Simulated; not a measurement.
## Ti3Ga: which magnetic order is lowest

Aim: find out whether Ti3Ga carries moments, and which collinear order costs least.

Method: PBEsol; plane-wave spin-polarised DFT, collinear, default PAW files, self-consistent single point.

### Step 1. Set-up

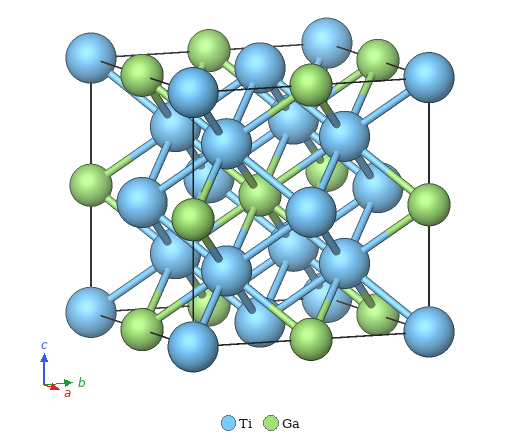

Start, viewed slightly off an axis; titanium blue, gallium green. This picture shows the conventional cell, with its axes. Some periodic images of atoms are drawn too.

### Step 2. Run 1 (ferro +++)

The first start has every moment pointing the same way.

input.yaml reads:

```yaml
crystal:
  lattice:
    - [0.0, 3.197742, 3.197742]
    - [3.197742, 0.0, 3.197742]
    - [3.197742, 3.197742, 0.0]
  atoms:
    - { symbol: Ti, position: [0.75, 0.75, 0.75], spin: 1.0 }
    - { symbol: Ti, position: [0.0, 0.0, 0.0], spin: 1.0 }
    - { symbol: Ti, position: [0.25, 0.25, 0.25], spin: 1.0 }
    - { symbol: Ga, position: [0.5, 0.5, 0.5] }
magnetization:
  spin_polarized: true
kpoints:
  mp_grid: { grid: [10, 10, 10] }
hamiltonian:
  xc: pbesol
scf:
  occupations: { method: fermi_dirac, width: 0.1 }
  lower_state_search: "off"
checkpoint:
  write: ground.run
  compress: false
  write_wavefunctions: false
  write_every: 100000
```

Started as:

```
$ dft run input.yaml --threads 2 --pin off --max-ram 5120MiB --backend cpu --events-out ev --progress --plain --runs-dir out
```

Numbers of over 12 decimals in the logs are rounded to 6 here.

What it wrote:

```text
Engine: dft, aarch64-unknown-linux-gnu
Pseudopotentials: kind: paw
Pseudopotential: Ti, paw, valence charge 12, recommended cutoff 420 eV (normal), Ti.paw
Pseudopotential: Ga, paw, valence charge 13, recommended cutoff 420 eV (normal), Ga.paw
Functional definition: PBEsol
  exchange = pbesol_x
  correlation = pbesol_c
Crystal: 4 atoms, lattice volume = 65.397 Å³
Basis set: ecut = 420 eV, 1243 PW (Γ)
Bands: 32, of which v1, the nominal top of the filled ones, is band 25 counted from 1 (24 counted from 0)
Symmetry: 48 space group operations
Space group: Fm-3m (ITA 225), of the structure as read, at distance tolerance 4.0e-5 Å
Magnetic group: BNS 225.116 (UNI 1618), of the structure as read, at distance tolerance 4.0e-5 Å
k-points: 47 of 1000
Non-local potential: Ti, projectors of the file, l = 0: 3, l = 1: 2, l = 2: 3, l = 3: 1
Non-local potential: Ga, projectors of the file, l = 0: 2, l = 1: 2, l = 2: 3, l = 3: 1
PAW form: soft (Blöchl's): semilocal exchange-correlation on the pseudo side does not see the compensation charge
PAW frozen core: Ti, regenerated for the run's functional, and the local potential with it (the file was generated under x = pbe(κ = 0.804, μ = 0.219515), c = pbe(β = 0.066725))
PAW frozen core: Ga, regenerated for the run's functional, and the local potential with it (the file was generated under x = pbe(κ = 0.804, μ = 0.219515), c = pbe(β = 0.066725))
PAW one-centre angular grid: Ti, 590 points (default); XC on 64 Gauss nodes
PAW one-centre angular grid: Ga, 590 points (default); XC on 64 Gauss nodes
Initial density: superposition of atomic densities (chi_scale 0.1, normalization cell)
Starting moments: Σ|m| = 3 μB on 3 of 4 sites
Initial wavefunctions: pseudopotential atomic-orbital guess
Functional: x = pbesol(κ = 0.804, μ = 0.123457), c = pbesol(β = 0.046)
SCF iter   1: F=—  HF=-11166.108084 eV  |F-HF|=—  |Δ(HF+E_count)|=         —  Δρ=5.81e-2 (↑5.81e-2 ↓2.25e-2)  dr2=2.09e0  dr2_m=7.57e-1  M=1.885 μB ∫|m|=1.923 μB  β_m=0.30  ethr=3.10e-3  ⟨swp⟩=5.1  Hψ=9939  notcnv=0
preconditioner: auto → Kerker (q_TF=auto, 2.600 Å⁻¹)  [metal: Δε(μ)=0.004 eV  Ē_g=8.193 eV  σ=0.100 eV  W_gap=0.01  n_scr=14 (ndim 8)  ℏωp=23.0 eV  f_vac=0.000  D(μ)=5.54/eV (n_scr^D=58)]
spin=Collinear: Kerker preconditioning applied to the charge; magnetization (m = ρ↑ − ρ↓) channel mixes plain (no charge-response kernel on spin).
SCF iter   2: F=—  HF=-11165.851574 eV  |F-HF|=—  |Δ(HF+E_count)|=   2.57e-1  Δρ=3.72e-2 (↑3.72e-2 ↓1.95e-2)  dr2=5.80e-1  dr2_m=3.92e-1  M=1.832 μB ∫|m|=1.875 μB  β_m=0.30  ethr=3.10e-3  ⟨swp⟩=2.2  Hψ=4825  notcnv=0  defer=5
SCF iter   3: F=—  HF=-11165.781151 eV  |F-HF|=—  |Δ(HF+E_count)|=   7.04e-2  Δρ=2.42e-2 (↑2.42e-2 ↓1.67e-2)  dr2=1.94e-1  dr2_m=2.16e-1  M=1.790 μB ∫|m|=1.834 μB  β_m=0.30  ethr=1.18e-3  ⟨swp⟩=2.2  Hψ=4196  notcnv=0  defer=4
SCF iter   4: F=—  HF=-11165.772209 eV  |F-HF|=—  |Δ(HF+E_count)|=   8.94e-3  Δρ=1.61e-2 (↑1.31e-2 ↓1.61e-2)  dr2=4.06e-2  dr2_m=1.19e-1  M=1.746 μB ∫|m|=1.791 μB  β_m=0.30  ethr=3.96e-4  ⟨swp⟩=2.6  Hψ=5116  notcnv=0  defer=4
SCF iter   5: F=—  HF=-11165.785491 eV  |F-HF|=—  |Δ(HF+E_count)|=   1.33e-2  Δρ=1.18e-2 (↑1.18e-2 ↓1.05e-2)  dr2=1.52e-3  dr2_m=7.43e-2  M=1.688 μB ∫|m|=1.735 μB  β_m=0.30  ethr=8.28e-5  ⟨swp⟩=2.6  Hψ=5939  notcnv=0  defer=4
SCF iter   6: F=—  HF=-11165.797988 eV  |F-HF|=—  |Δ(HF+E_count)|=   1.25e-2  Δρ=8.74e-3 (↑8.64e-3 ↓8.74e-3)  dr2=2.66e-4  dr2_m=4.51e-2  M=1.650 μB ∫|m|=1.697 μB  β_m=0.30  ethr=3.09e-6  ⟨swp⟩=2.5  Hψ=6251  notcnv=0  defer=4
SCF iter   7: F=—  HF=-11165.806247 eV  |F-HF|=—  |Δ(HF+E_count)|=   8.26e-3  Δρ=6.99e-3 (↑6.99e-3 ↓6.75e-3)  dr2=1.05e-4  dr2_m=2.83e-2  M=1.617 μB ∫|m|=1.665 μB  β_m=0.30  ethr=5.43e-7  ⟨swp⟩=2.0  Hψ=5430  notcnv=0  defer=2
SCF iter   8: F=—  HF=-11165.811474 eV  |F-HF|=—  |Δ(HF+E_count)|=   5.23e-3  Δρ=5.51e-3 (↑5.51e-3 ↓5.41e-3)  dr2=2.13e-5  dr2_m=1.79e-2  M=1.590 μB ∫|m|=1.638 μB  β_m=0.30  ethr=2.14e-7  ⟨swp⟩=2.0  Hψ=5440  notcnv=0
Mixer restart at iter 8: flushing history
spin-set hold released at iteration 8 (site moments contracting): the magnetisation degrees of freedom join the quasi-Newton model from the next iteration; the mixer history was flushed
SCF iter   9: F=—  HF=-11165.814847 eV  |F-HF|=—  |Δ(HF+E_count)|=   3.37e-3  Δρ=4.43e-3 (↑4.43e-3 ↓4.33e-3)  dr2=2.21e-5  dr2_m=1.15e-2  M=1.567 μB ∫|m|=1.616 μB  β_m=0.55  ethr=4.36e-8  ⟨swp⟩=2.3  Hψ=5579  notcnv=0
[...]
SCF iter  12: F=—  HF=-11165.822040 eV  |F-HF|=—  |Δ(HF+E_count)|=   4.43e-5  Δρ=3.76e-4 (↑1.67e-4 ↓3.76e-4)  dr2=2.77e-4  dr2_m=1.15e-5  M=1.449 μB ∫|m|=1.502 μB  β_m=0.66  ethr=4.36e-8  ⟨swp⟩=2.2  Hψ=5530  notcnv=0
SCF iter  13: F=—  HF=-11165.822046 eV  |F-HF|=—  |Δ(HF+E_count)|=   6.59e-6  Δρ=1.35e-4 (↑6.14e-5 ↓1.35e-4)  dr2=2.15e-5  dr2_m=2.72e-6  M=1.445 μB ∫|m|=1.500 μB  β_m=0.52  ethr=4.36e-8  ⟨swp⟩=2.0  Hψ=4542  notcnv=0
SCF iter  14: F=—  HF=-11165.822045 eV  |F-HF|=—  |Δ(HF+E_count)|=   1.06e-6  Δρ=3.21e-5 (↑1.51e-5 ↓3.21e-5)  dr2=8.62e-7  dr2_m=2.41e-7  M=1.443 μB ∫|m|=1.498 μB  β_m=0.76  ethr=4.36e-8  ⟨swp⟩=2.0  Hψ=4105  notcnv=0
iter 15 did not close the SCF: its close was put off for a magnetic moment that had not settled (scf_convergence_deferred on its scf_iter line)
SCF iter  15: F=-11165.822045 eV  HF=-11165.822045 eV  |F-HF|=1.01e-9  |Δ(HF+E_count)|=   3.14e-7  Δρ=7.65e-6 (↑4.66e-6 ↓7.65e-6)  dr2=1.76e-8  dr2_m=2.13e-8  M=1.443 μB ∫|m|=1.498 μB  β_m=0.88  ethr=2.04e-10  ⟨swp⟩=1.0  Hψ=7637  notcnv=0
iter 16 did not close the SCF: its close was put off for a magnetic moment that had not settled (scf_convergence_deferred on its scf_iter line)
SCF iter  16: F=-11165.822046 eV  HF=-11165.822046 eV  |F-HF|=7.26e-9  |Δ(HF+E_count)|=   3.72e-8  Δρ=4.59e-6 (↑4.59e-6 ↓3.68e-6)  dr2=1.36e-9  dr2_m=9.94e-9  M=1.443 μB ∫|m|=1.498 μB  β_m=0.94  ethr=3.60e-11  ⟨swp⟩=1.0  Hψ=8658  notcnv=0
iter 17 did not close the SCF: its close was put off for a magnetic moment that had not settled (scf_convergence_deferred on its scf_iter line)
SCF iter  17: F=-11165.822046 eV  HF=-11165.822046 eV  |F-HF|=2.09e-9  |Δ(HF+E_count)|=   1.98e-8  Δρ=2.89e-6 (↑2.62e-6 ↓2.89e-6)  dr2=1.83e-9  dr2_m=4.17e-9  M=1.443 μB ∫|m|=1.498 μB  β_m=0.97  ethr=2.78e-12  ⟨swp⟩=1.0  Hψ=8902  notcnv=0
SCF iter  18: F=-11165.822046 eV  HF=-11165.822046 eV  |F-HF|=6.33e-10  |Δ(HF+E_count)|=   1.40e-8  Δρ=6.84e-7 (↑6.84e-7 ↓4.92e-7)  dr2=8.96e-10  dr2_m=1.08e-10  M=1.444 μB ∫|m|=1.499 μB  ethr=2.78e-12  ⟨swp⟩=1.0  Hψ=9006  notcnv=0
SCF 1 converged in 18 iterations: F = -11165.822046 eV  dr2 = 8.96e-10
  greatest PAW one-centre occupation: 0.999 electrons in one spin orbital (limit 2), on the Ti atom at site 1 (counted from 0), in its partial waves of l = 0
SCF converged after 18 iterations
Magnetization: 1.4440 μB (25.2220 up, 23.7780 down)
Absolute magnetization: 1.5007 μB (∫|ρ↑−ρ↓|, with the PAW one-centre terms)
Spin contamination: 0.0553 ħ² per cell (⟨S²⟩ above its minimum at these occupations)
Per-site moments (μB) at R_I (Å): [(0.175772, 1.142347), (0.769937, 1.142347), (0.175772, 1.142347), (-0.017959, 1.142347)]
Free energy (F): -11165.822046 eV
Harris-Foulkes:  -11165.822046 eV  (|F-HF|=6.33e-10)
Internal energy: -11165.646305 eV  (E = F + TS)
E sigma→0 (E₀):  -11165.734175 eV
Entropy (-TS):   -0.175741 eV (-43.935 meV/atom)
Fermi energy:    13.308610 eV
--- Per-component energies (eV) ---
  E_band       = -445.425147
  E_kinetic    = 936.261166
  E_local      = -4029.356996  (includes V_loc(G=0)·N_el)
  E_nonlocal   = 454.599540
  E_hartree    = 1769.929555
  E_xc         = -360.071368
  E_vxc        = -424.566133  (∫ρ·V_xc dr)
  E_paw        = -5016.814784  (= ΣΔE_a)
  E_vpaw       = -922.222100  (= ΣTr[D̂ρ^β])
  E_aug_tail   = 0.000213  (compensation charges beyond the density's cutoff)
  E_ewald      = -4921.474760
  E_core_change = 1.281131  (= ΣΔE_core)
  E_smearing   = -0.175741  (= −TS)
  E_closure    = 0.000000  (closes the sum)
  Σ components = -11165.822046   (vs F -11165.822046, Δ=0.00e0)
```

Elapsed: 9.1 s, on 2 threads of Arm Neoverse V2, shared host; peak memory 0.43 GiB.

Site moment by atom:

```
atom  site moment (μB)
 Ti1             0.176
 Ti2             0.770
 Ti3             0.176
 Ga4            -0.018
```

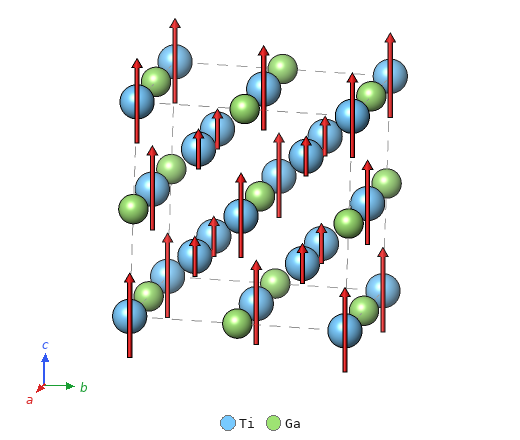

Site moment as arrows, the longest 0.770 μB. Up and down stand for the sign. Arrows give size and sign along the axis of quantisation, drawn up and down the page. Each arrow also spans its atom, so small moments look longer than they are. Some periodic images of atoms are drawn too.

The run ends ferromagnetic, with moments up to 0.770 μB.

### Step 3. Order 2, typed as antiferro q=(0,0,1/2) +−+−−+

Wavevectors q are in fractions of the reciprocal vectors of the first cell as typed.

Opposed moments come next; the k mesh has the same density, so that energies compare.

This order needs a doubled cell of 8 atoms.

input.yaml, the sections that differ from step 2:

```yaml
crystal:
  lattice:
    - [0.0, 3.197742, 3.197742]
    - [3.197742, 0.0, 3.197742]
    - [6.395484, 6.395484, 0.0]
  atoms:
    - { symbol: Ti, position: [0.75, 0.75, 0.375], spin: 1.0 }
    - { symbol: Ti, position: [0.75, 0.75, 0.875], spin: -1.0 }
    - { symbol: Ti, position: [0.0, 0.0, 0.0], spin: 1.0 }
    - { symbol: Ti, position: [0.0, 0.0, 0.5], spin: -1.0 }
    - { symbol: Ti, position: [0.25, 0.25, 0.125], spin: -1.0 }
    - { symbol: Ti, position: [0.25, 0.25, 0.625], spin: 1.0 }
    - { symbol: Ga, position: [0.5, 0.5, 0.25] }
    - { symbol: Ga, position: [0.5, 0.5, 0.75] }
kpoints:
  mp_grid: { grid: [10, 10, 5] }
# magnetization, hamiltonian, scf, checkpoint: as in step 2
```

What it wrote:

```text
[...]
Crystal: 8 atoms, lattice volume = 130.795 Å³
Basis set: ecut = 420 eV, 2503 PW (Γ)
Bands: 63, of which v1, the nominal top of the filled ones, is band 49 counted from 1 (48 counted from 0)
Symmetry: 12 space group operations
[...]
k-points: 58 of 500
[...]
Starting moments: Σ|m| = 6 μB on 6 of 8 sites
Starting magnetic order: antiferromagnet; a translation exchanges its spin sublattices: spin-degenerate at every k-point
[...]
SCF iter   1: F=—  HF=-22332.123500 eV  |F-HF|=—  |Δ(HF+E_count)|=         —  Δρ=4.61e-2 (↑4.61e-2 ↓4.61e-2)  dr2=4.25e0  dr2_m=1.73e0  M=0.000 μB ∫|m|=2.820 μB  β_m=0.30  ethr=3.10e-3  ⟨swp⟩=5.7  Hψ=14515  notcnv=0
[...]
SCF iter  23: F=-22331.615773 eV  HF=-22331.615773 eV  |F-HF|=1.82e-11  |Δ(HF+E_count)|=   5.73e-9  Δρ=2.34e-7 (↑2.34e-7 ↓2.34e-7)  dr2=2.19e-11  dr2_m=6.00e-11  M=0.000 μB ∫|m|=2.196 μB  ethr=1.00e-12  ⟨swp⟩=1.0  Hψ=11211  notcnv=0
SCF 1 converged in 23 iterations: F = -22331.615773 eV  dr2 = 2.19e-11
[...]
SCF converged after 23 iterations
Magnetization: 0.0000 μB (49.0000 up, 49.0000 down)
Absolute magnetization: 2.2220 μB (∫|ρ↑−ρ↓|, with the PAW one-centre terms)
[...]
Per-site moments (μB) at R_I (Å): [(-0.069899, 1.142347), (0.069899, 1.142347), (0.609256, 1.142347), (-0.609256, 1.142347), (0.069899, 1.142347), (-0.069899, 1.142347), (-1.1838906603922873e-17, 1.142347), (6.190658415728917e-18, 1.142347)]
Free energy (F): -22331.615773 eV
[...]
Internal energy: -22331.226406 eV  (E = F + TS)
E sigma→0 (E₀):  -22331.421089 eV
Entropy (-TS):   -0.389366 eV (-48.671 meV/atom)
Fermi energy:    13.325129 eV
[...]
```

Elapsed: 36 s, on 2 threads; peak memory 0.83 GiB; 72 s of CPU time.

Site moment by atom:

```
atom  site moment (μB)
 Ti1            -0.070
 Ti2             0.070
 Ti3             0.609
 Ti4            -0.609
 Ti5             0.070
 Ti6            -0.070
 Ga7             0.000
 Ga8             0.000
```

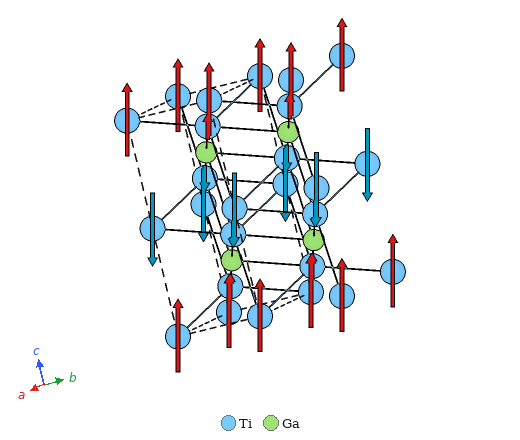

Site moment as arrows, the longest 0.609 μB. Up and down stand for the sign. Arrows give size and sign along the axis of quantisation, drawn up and down the page. Each arrow also spans its atom, so small moments look longer than they are. The two directions have two colours. 1×2×1 cells are drawn. Some periodic images of atoms are drawn too.

The run ends antiferromagnetic, with moments up to 0.609 μB; some typed moments fell under 0.15 μB, 3.54 meV an atom above the first run in free energy.

### Step 4. Run 3 (antiferro q=(0,1/2,1/2) +−+−+−)

The density is converged from the given moments; the state reached depends on that start.

The cell is doubled to 8 atoms to hold this order.

This run holds the same structure in another cell (b 4.522 → 9.045 Å, c 9.045 → 7.833 Å, α 60.0 → 30.0°, β 60.0 → 54.7°).

input.yaml, the sections that differ from step 3:

```yaml
crystal:
  lattice:
    - [0.0, 3.197742, 3.197742]
    - [6.395484, 0.0, 6.395484]
    - [6.395484, 3.197742, 3.197742]
  atoms:
    - { symbol: Ti, position: [0.75, 0.0, 0.75], spin: 1.0 }
    - { symbol: Ti, position: [0.75, 0.5, 0.75], spin: -1.0 }
    - { symbol: Ti, position: [0.0, 0.0, 0.0], spin: 1.0 }
    - { symbol: Ti, position: [0.0, 0.5, 0.0], spin: -1.0 }
    - { symbol: Ti, position: [0.25, 0.0, 0.25], spin: 1.0 }
    - { symbol: Ti, position: [0.25, 0.5, 0.25], spin: -1.0 }
    - { symbol: Ga, position: [0.5, 0.0, 0.5] }
    - { symbol: Ga, position: [0.5, 0.5, 0.5] }
kpoints:
  mp_grid: { grid: [10, 5, 10] }
# magnetization, hamiltonian, scf, checkpoint: as in step 3
```

What it wrote:

```text
[...]
Crystal: 8 atoms, lattice volume = 130.795 Å³
Basis set: ecut = 420 eV, 2541 PW (Γ)
Bands: 63, of which v1, the nominal top of the filled ones, is band 49 counted from 1 (48 counted from 0)
Symmetry: 8 space group operations
[...]
k-points: 108 of 500
[...]
Starting moments: Σ|m| = 6 μB on 6 of 8 sites
[...]
Free energy (F): -22331.603960 eV
[...]
Internal energy: -22331.160555 eV  (E = F + TS)
E sigma→0 (E₀):  -22331.382258 eV
Entropy (-TS):   -0.443405 eV (-55.426 meV/atom)
Fermi energy:    13.300530 eV
[...]
[key lines of the parts left out:]
SCF converged after 30 iterations
Magnetization: 0.0000 μB (49.0000 up, 49.0000 down)
```

The job ended after 82 s (2 threads; peak memory 1.2 GiB; 2.7 min of CPU time).

Site moment by atom:

```
atom  site moment (μB)
 Ti1            0.0000
 Ti2            0.0000
 Ti3            0.0003
 Ti4           -0.0003
 Ti5            0.0000
 Ti6            0.0000
 Ga7            0.0000
 Ga8            0.0000
```

The run ends non-magnetic by the rule used here (no moment over 0.15 μB; the largest is 0.000), 5.02 meV an atom above the first run in free energy.

### Step 5. Order 4, typed as antiferro q=(0,1/2,1/2) +−+−−+

The density is converged from the given moments; the state reached depends on that start.

The cell is doubled to 8 atoms to hold this order.

input.yaml: that of step 4 with these lines changed.

```diff
@@ -10,4 +10,4 @@
     - { symbol: Ti, position: [0.0, 0.5, 0.0], spin: -1.0 }
-    - { symbol: Ti, position: [0.25, 0.0, 0.25], spin: 1.0 }
-    - { symbol: Ti, position: [0.25, 0.5, 0.25], spin: -1.0 }
+    - { symbol: Ti, position: [0.25, 0.0, 0.25], spin: -1.0 }
+    - { symbol: Ti, position: [0.25, 0.5, 0.25], spin: 1.0 }
     - { symbol: Ga, position: [0.5, 0.0, 0.5] }
```

What it wrote:

```text
[...]
Crystal: 8 atoms, lattice volume = 130.795 Å³
Basis set: ecut = 420 eV, 2541 PW (Γ)
Bands: 63, of which v1, the nominal top of the filled ones, is band 49 counted from 1 (48 counted from 0)
[... 1 set-up line as in the run before ...]
[...]
k-points: 63 of 500 (time reversal used)
[...]
Starting moments: Σ|m| = 6 μB on 6 of 8 sites
[...]
Free energy (F): -22331.603960 eV
[...]
Internal energy: -22331.160555 eV  (E = F + TS)
E sigma→0 (E₀):  -22331.382258 eV
Entropy (-TS):   -0.443405 eV (-55.426 meV/atom)
Fermi energy:    13.300530 eV
[...]
[key lines of the parts left out:]
SCF converged after 26 iterations
Magnetization: 0.0000 μB (49.0000 up, 49.0000 down)
```

It took 74 s on 2 threads; peak memory 0.84 GiB; 2.5 min of CPU time.

The run ends non-magnetic by the rule used here (no moment over 0.15 μB; the largest is 0.001), 5.02 meV an atom above the first run in free energy.

### Step 6. The states side by side

Lowest of the starts tried; no proof of the ground state; «order kept» is no where a typed moment turned over or fell under 0.15 μB. Ranking, by row:

```
                   typed order        final state  order kept  energy over the lowest (meV an atom)  energy (meV a magnetic atom)  largest moment (μB)  net moment (μB a cell)  atoms
                     ferro +++      ferromagnetic         yes                                     0                             0                 0.77                   1.444      4
  antiferro q=(0,0,1/2) +-+--+  antiferromagnetic          no                                  3.54                          4.72                0.609                       0      8
antiferro q=(0,1/2,1/2) +-+-+-       non-magnetic          no                                 5.016                         6.688                    0                       0      8
antiferro q=(0,1/2,1/2) +-+--+       non-magnetic          no                                 5.016                         6.688                0.001                       0      8
```

### Step 7. What came out

* lowest state found: ferromagnetic (typed ferro +++)
* largest site moment in that state: 0.770 μB
* net moment a cell in that state: 1.44 μB
* next state: antiferromagnetic, 4.72 meV a magnetic atom higher

**Reading.** Of the runs that finished, the ferromagnetic state from the start «ferro +++» lies lowest, with moments up to 0.770 μB, 4.7 meV a magnetic atom below the next, an antiferromagnetic state. 3 of 4 starts lost or turned typed moments, so their energies belong to the state reached, not the one typed. These are free energies at a smearing of 0.1 eV; extrapolated to zero width the step to the next state is 7.88 meV a magnetic atom.

What this leaves open: Only free energies at a smearing of 0.1 eV are compared; with states at the Fermi level the differences shift at zero width. Only 3 distinct collinear end states were compared; further patterns, canted and longer-period orders are not in the ranking. The cell is a computed entry of a database, at its computed volume; whether it is the phase that this substance takes at low temperature was not checked, so the results belong to this structure alone. The program's own search for lower states was off in the run that this rests on.

[Logs and program files are shortened in this print: banners, set-up blocks, solver, clock and traceback lines can be left out without a mark of their own.]

[Logs are printed without paths, hosts, clocks, repeated set-up lines and the standing remarks that a program may print on its own settings, such as how far it seeks lower states.]

[Hosts, paths, dates, database ids (printed as entryN), source tags and the programs' standing remarks are cut or masked in the printed files.]

[Where a cell is said to come from a database of computed structures, the database is the Materials Project.]
